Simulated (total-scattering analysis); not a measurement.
# Spinel MnAl₂O₄ on heating

448 atoms of spinel MnAl₂O₄ were heated step by step at zero pressure. The method: classical molecular dynamics, Morse and Coulomb pair potential with partial charges (Pedone, Malavasi, Menziani, Cormack and Segre, J. Phys. Chem. B 110, 11780 (2006)). Each point is an average over 5.2 ps; the energy holds the mean potential energy and 3/2 kT of motion. The run at 1840 K is left out, neither a sound crystal nor a full liquid.

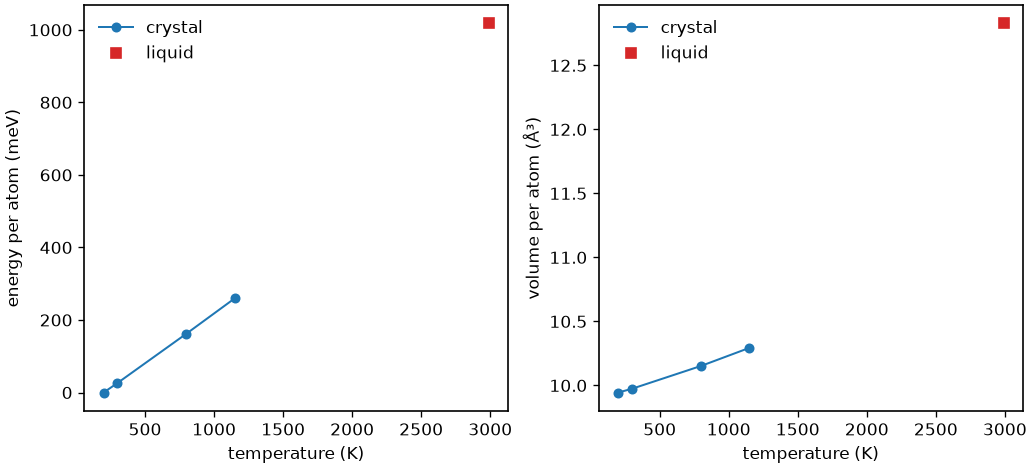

In the crystal the energy rises in a nearly straight line. Up to 800 K its slope is 3.15 k per atom (k is Boltzmann's constant). Classical mechanics gives 3 k for atoms on harmonic springs, half in motion and half in the springs: the rule of Dulong and Petit. The small difference comes from forces that aren't quite harmonic. Quantum effects, which this run leaves out, would lower it at low temperature. The volume per atom grows with it. A straight line up to 800 K means a linear expansion coefficient of 12 × 10⁻⁶ per K (a third of the relative slope of the volume). That is this potential's value, not a measured one. The crystal still holds at 1150 K, and the run at 2990 K is liquid. The melting point can't be read off from that: a small perfect crystal without a surface overheats, so it may even lie below 1150 K.

| T (K) | state | energy from the first point (meV/atom) | volume (Å³/atom) |
| --- | --- | --- | --- |
| 200 | crystal | 0.0 | 9.944 |
| 300 | crystal | 26.1 | 9.974 |
| 800 | crystal | 162.4 | 10.152 |
| 1150 | crystal | 259.8 | 10.293 |
| 2990 | liquid | 1017.6 | 12.827 |

Unless a measurement is named, the values are calculated.

Measured cost: 84 s on 1 thread of AMD EPYC 9R45 (Zen 5), shared host (LAMMPS, dynamics of 58090 steps in all, MnAl2O4, 448 atoms).
